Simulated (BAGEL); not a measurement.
**CClF3 (SMILES FC(F)(F)Cl) at HF/pcseg-1 (DC, density fitting with svp-jkfit)**

What is the energy change on altering one bond length of CClF3 at HF/pcseg-1 (DC, density fitting with svp-jkfit)? 

The results are computed with BAGEL 1.2.2.

2 further runs of the same task are left out: 1 that didn't finish, 1 set aside as unsound or not needed.

**What was measured.**

NIST CCCBDB quotes, for the gas: dipole moment 0.5 D.

The results are compared with them further down.

## Step 1: The system as given

The species is CClF3 (5 atoms), meant as a singlet with charge 0. As SMILES, `FC(F)(F)Cl`. The shape is that of a PBE0-D4/def2-TZVP optimisation.

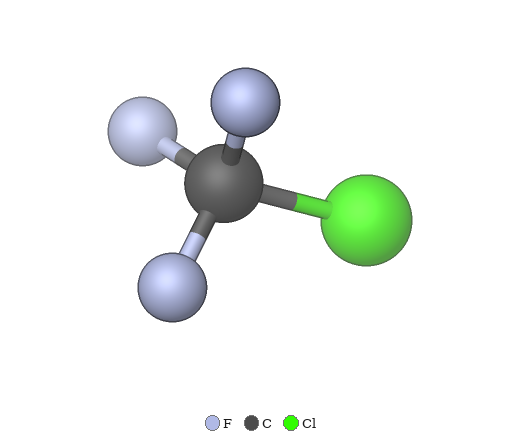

Viewed from a chosen angle; fluorine light blue, carbon dark grey, chlorine green.

## Step 2: A single-point energy at HF/pcseg-1 (DC, density fitting with svp-jkfit)

The input, calc.json:

```json
{ "bagel" : [

{
  "title" : "molecule",
  "basis" : "pcseg-1.json",
  "df_basis" : "svp-jkfit",
  "angstrom" : true,
  "finite_nucleus" : true,
  "geometry" : [
    { "atom" : "F", "xyz" : [    0.213700,    0.019100,    1.326100 ] },
    { "atom" : "C", "xyz" : [   -0.002200,   -0.082500,    0.026100 ] },
    { "atom" : "F", "xyz" : [   -1.249600,   -0.474600,   -0.167100 ] },
    { "atom" : "F", "xyz" : [    0.811700,   -0.999000,   -0.468500 ] },
    { "atom" : "Cl", "xyz" : [    0.276300,    1.463300,   -0.758000 ] }
  ]
},
{
  "title" : "hf"
},
{
  "title" : "dhf",
  "gaunt" : false,
  "breit" : false
}

]}
```

The basis set pcseg-1 is read from a file made from the Basis Set Exchange's data (not shown).

Run with:

```console
$ BAGEL_NUM_THREADS=1 BAGEL calc.json > calc.out
```

What it wrote:

```text
* using 1 threads per process

  ===============================================================
  ===============================================================

  *** Geometry ***

  { "atom" : "F", "xyz" : [      0.403834,      0.036094,      2.505966 ] },
  { "atom" : "C", "xyz" : [     -0.004157,     -0.155902,      0.049322 ] },
  { "atom" : "F", "xyz" : [     -2.361402,     -0.896864,     -0.315773 ] },
  { "atom" : "F", "xyz" : [      1.533891,     -1.887836,     -0.885337 ] },
  { "atom" : "Cl", "xyz" : [      0.522131,      2.765236,     -1.432412 ] },

  Number of auxiliary basis functions:      434

  Since a DF basis is specified, we compute 2- and 3-index integrals:
    o Being stored without compression. Storage requirement is 0.019 GB

  Number of basis functions:       74
  Number of electrons      :       50

    * METHOD: MOLECULE                             0.17

  *** RHF ***

  === Nuclear Repulsion ===
   251.2286251772

      * DIIS with orbital gradients will be used.

  === RHF iteration (pcseg-1.json) ===
      0       -795.27082294          0.02639267           0.05
      1       -795.43343685          0.01855076           0.05
      2       -795.54120532          0.00128574           0.05
      3       -795.54259397          0.00027690           0.05
      4       -795.54264532          0.00007695           0.05
      5       -795.54265169          0.00001951           0.05
      6       -795.54265199          0.00000444           0.05
      7       -795.54265201          0.00000097           0.05
      8       -795.54265201          0.00000033           0.05
      9       -795.54265201          0.00000011           0.05
     10       -795.54265201          0.00000005           0.05
     11       -795.54265201          0.00000001           0.05
    * SCF iteration converged.

    * Permanent dipole moment:
           (   -0.034933,    -0.193352,     0.097993) a.u.

    * METHOD: HF                                   0.70

  *** Geometry (Relativistic) ***

  *** Dirac HF ***

  === Nuclear Repulsion ===
   251.2286251772

      * DIIS with orbital gradients will be used.

  === Dirac RHF iteration (pcseg-1.json, RKB) ===
imaginary part of energy is nonzero!! Perhaps Fock is not Hermite for some reasons 1.353425618e-12
      0       -797.27011230          0.00027947           4.69
imaginary part of energy is nonzero!! Perhaps Fock is not Hermite for some reasons -1.968867343e-12
      1       -797.27010531          0.00001393           4.81
imaginary part of energy is nonzero!! Perhaps Fock is not Hermite for some reasons 4.473007468e-12
      2       -797.27010874          0.00000812           4.87
      3       -797.27010973          0.00000219           4.81
imaginary part of energy is nonzero!! Perhaps Fock is not Hermite for some reasons 3.227602647e-12
      4       -797.27011005          0.00000053           4.94
imaginary part of energy is nonzero!! Perhaps Fock is not Hermite for some reasons 1.388854743e-12
      5       -797.27011006          0.00000017           4.87
imaginary part of energy is nonzero!! Perhaps Fock is not Hermite for some reasons 1.533426164e-12
      6       -797.27011007          0.00000004           4.89
imaginary part of energy is nonzero!! Perhaps Fock is not Hermite for some reasons 1.943155706e-12
      7       -797.27011007          0.00000002           4.93
imaginary part of energy is nonzero!! Perhaps Fock is not Hermite for some reasons 3.186309723e-12
      8       -797.27011007          0.00000001           4.90
    * SCF iteration converged.

    * Permanent dipole moment: Dirac Hartree-Fock
           (   -0.035107,    -0.194317,     0.098483) a.u.

    * METHOD: DHF                                 49.72

  ===============================================================
```

It took 51 s on 1 thread of Arm Neoverse V1, shared host; peak memory 0.74 GiB.

## Step 3: The distorted shape, same level

The input, calc.json:

```json
{ "bagel": [

{
  "title": "molecule",
  "basis": "pcseg-1.json",
  "df_basis": "svp-jkfit",
  "angstrom": "true",
  "finite_nucleus": "true",
  "geometry": [
    { "atom": "F", "xyz": [       0.295077,      -0.072535,       1.276648 ] },
    { "atom": "C", "xyz": [       0.079177,      -0.174135,      -0.023352 ] },
    { "atom": "F", "xyz": [      -1.168223,      -0.566235,      -0.216552 ] },
    { "atom": "F", "xyz": [       0.811700,      -0.999000,      -0.468500 ] },
    { "atom": "Cl", "xyz": [       0.357677,       1.371665,      -0.807452 ] }
  ]
},

{
  "title": "hf"
},

{
  "title": "dhf",
  "gaunt": "false",
  "breit": "false"
}

]}
```

The basis set pcseg-1 is read from a file made from the Basis Set Exchange's data (not shown).

Run with:

```console
$ BAGEL_NUM_THREADS=1 BAGEL calc.json > calc.out
```

What it wrote:

```text
* using 1 threads per process

  ===============================================================
  ===============================================================

  *** Geometry ***

  { "atom" : "F", "xyz" : [      0.557615,     -0.137071,      2.412515 ] },
  { "atom" : "C", "xyz" : [      0.149623,     -0.329067,     -0.044129 ] },
  { "atom" : "F", "xyz" : [     -2.207622,     -1.070029,     -0.409224 ] },
  { "atom" : "F", "xyz" : [      1.533891,     -1.887836,     -0.885337 ] },
  { "atom" : "Cl", "xyz" : [      0.675912,      2.592071,     -1.525863 ] },

  Number of auxiliary basis functions:      434

  Since a DF basis is specified, we compute 2- and 3-index integrals:
    o Being stored without compression. Storage requirement is 0.019 GB

  Number of basis functions:       74
  Number of electrons      :       50

    * METHOD: MOLECULE                             0.17

  *** RHF ***

  === Nuclear Repulsion ===
   256.9966970243

      * DIIS with orbital gradients will be used.

  === RHF iteration (pcseg-1.json) ===
      0       -795.27754391          0.02526943           0.05
      1       -795.43849133          0.01699635           0.05
      2       -795.52734781          0.00124341           0.05
      3       -795.52850803          0.00035526           0.05
      4       -795.52857762          0.00009605           0.05
      5       -795.52858539          0.00003130           0.05
      6       -795.52858612          0.00000984           0.05
      7       -795.52858619          0.00000174           0.05
      8       -795.52858619          0.00000072           0.05
      9       -795.52858619          0.00000031           0.05
     10       -795.52858619          0.00000009           0.05
     11       -795.52858619          0.00000003           0.05
     12       -795.52858619          0.00000001           0.05
    * SCF iteration converged.

    * Permanent dipole moment:
           (   -0.187674,     0.034614,     0.172296) a.u.

    * METHOD: HF                                   0.80

  *** Geometry (Relativistic) ***

  *** Dirac HF ***

  === Nuclear Repulsion ===
   256.9966970243

      * DIIS with orbital gradients will be used.

  === Dirac RHF iteration (pcseg-1.json, RKB) ===
imaginary part of energy is nonzero!! Perhaps Fock is not Hermite for some reasons -3.135805417e-12
      0       -797.25613911          0.00027942           4.82
      1       -797.25613175          0.00001295           4.85
imaginary part of energy is nonzero!! Perhaps Fock is not Hermite for some reasons 1.069600138e-12
      2       -797.25613491          0.00000718           4.98
      3       -797.25613572          0.00000202           4.78
imaginary part of energy is nonzero!! Perhaps Fock is not Hermite for some reasons 1.59425511e-12
      4       -797.25613597          0.00000052           5.02
imaginary part of energy is nonzero!! Perhaps Fock is not Hermite for some reasons 1.492379137e-12
      5       -797.25613599          0.00000017           5.03
imaginary part of energy is nonzero!! Perhaps Fock is not Hermite for some reasons 1.434726903e-12
      6       -797.25613599          0.00000007           5.05
imaginary part of energy is nonzero!! Perhaps Fock is not Hermite for some reasons 2.42899624e-12
      7       -797.25613599          0.00000002           4.86
imaginary part of energy is nonzero!! Perhaps Fock is not Hermite for some reasons -4.646729182e-12
      8       -797.25613599          0.00000001           5.17
    * SCF iteration converged.

    * Permanent dipole moment: Dirac Hartree-Fock
           (   -0.187752,     0.033608,     0.172706) a.u.

    * METHOD: DHF                                 50.57

  ===============================================================
```

Run time: 52 s. Hardware: 1 thread of Arm Neoverse V1, shared host; peak memory 0.74 GiB.

## Step 4: Results

At HF/pcseg-1 (DC, density fitting with svp-jkfit):

| quantity | value |
| --- | --- |
| first shape: total energy | -797.27011 Eh |
| first shape: dipole moment | 0.56 D |
| distorted shape: total energy | -797.25614 Eh |
| distorted shape: dipole moment | 0.65 D |
| energy change with the C2–F4 bond shortened from 1.322 to 1.190 Å | 0.380 eV |

With the C2–F4 bond shortened from 1.322 to 1.190 Å the energy rises by 0.38 eV (8.8 kcal/mol). The first shape isn't relaxed at this level, so the change isn't measured from a minimum. The measured dipole moment is 0.50 D (NIST CCCBDB); the computed value is 0.06 D (12 %) too high.
